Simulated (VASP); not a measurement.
# Infrared spectrum of InP from first principles

InP, cubic, space group F4̄3m (No. 216), with a = 5.959 Å. Zone-centre modes computed with PBE in VASP, at the computed lattice constants. Each line is drawn with a width of 6 cm⁻¹, chosen for the plot; the lines are those of transverse modes, and the longitudinal ones of polar modes lie higher.

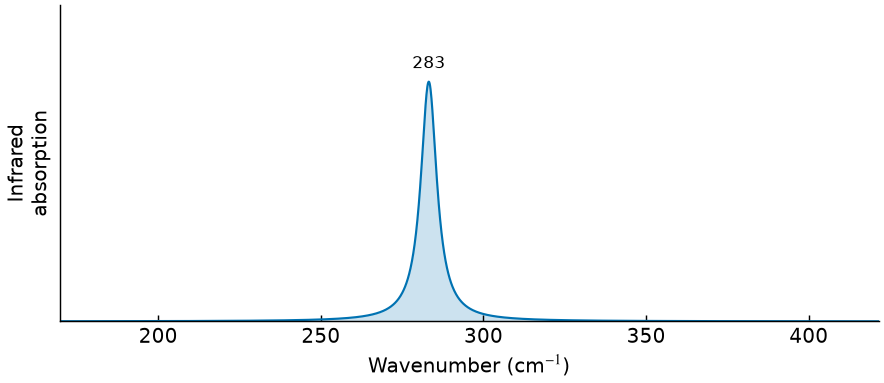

With two atoms in the primitive cell there are 3 optical modes. The two transverse ones lie at 283.2 cm⁻¹; the longitudinal one is lifted by its electric field.

Run time: 2.4 min on 4 MPI ranks of AMD EPYC 9R45 (Zen 5), shared host (VASP, DFPT phonons and dielectric response, PBE, InP, 2 atoms, k-mesh 10×10×10, cutoff 450 eV).
